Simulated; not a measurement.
# Which axis? Three views of Na₂PdF₆

Na₂PdF₆ in the trigonal space group P321, a = 9.213 Å and c = 5.139 Å. The picture shows the structure after relaxing cell and atoms with r²SCAN.

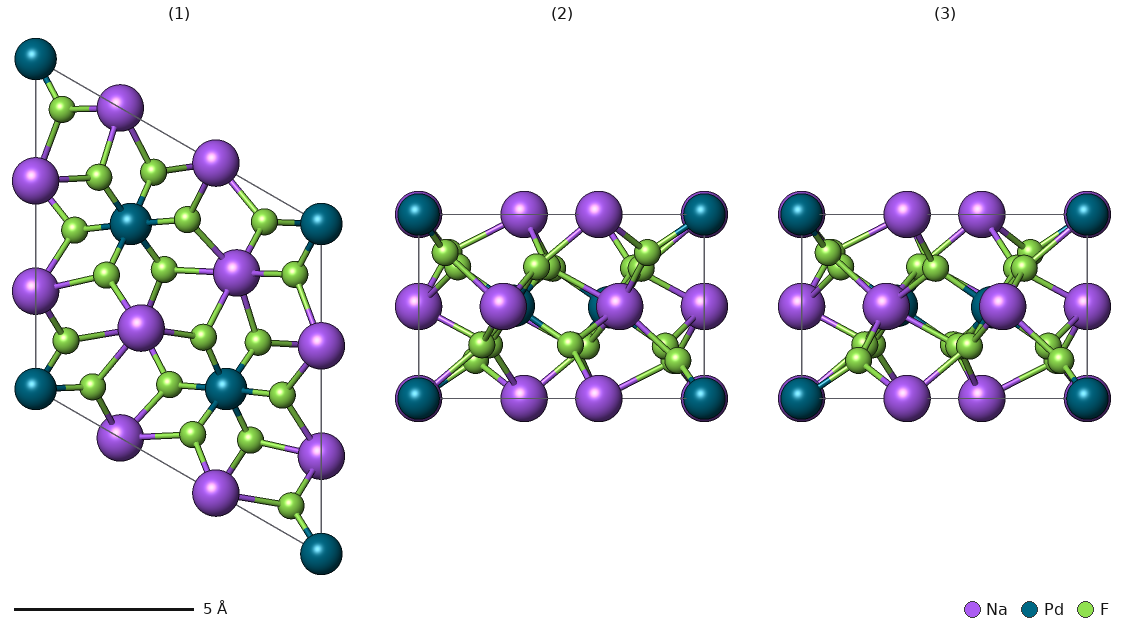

**Which panel looks down c?** Panel (1). Down c the outline of a hexagonal cell is a rhombus with angles of 60° and 120°, 9.21 Å on a side. The other two show rectangles of 7.98 by 5.14 Å, since a and b make an angle of 120° and so one of them is seen foreshortened.

Atoms that lie behind one another merge in such a view: the 43 balls drawn show at 32 places down a, 32 places down b and 34 places down c.

The run says nothing on whether this crystal structure is the stable one.

Run time: 1.7 min on 4 threads of Intel Xeon Platinum 8559C (Emerald Rapids), shared host (cell relaxation, r2SCAN, Na2PdF6, 27 atoms, k-mesh 4×4×5, cutoff 500 eV).
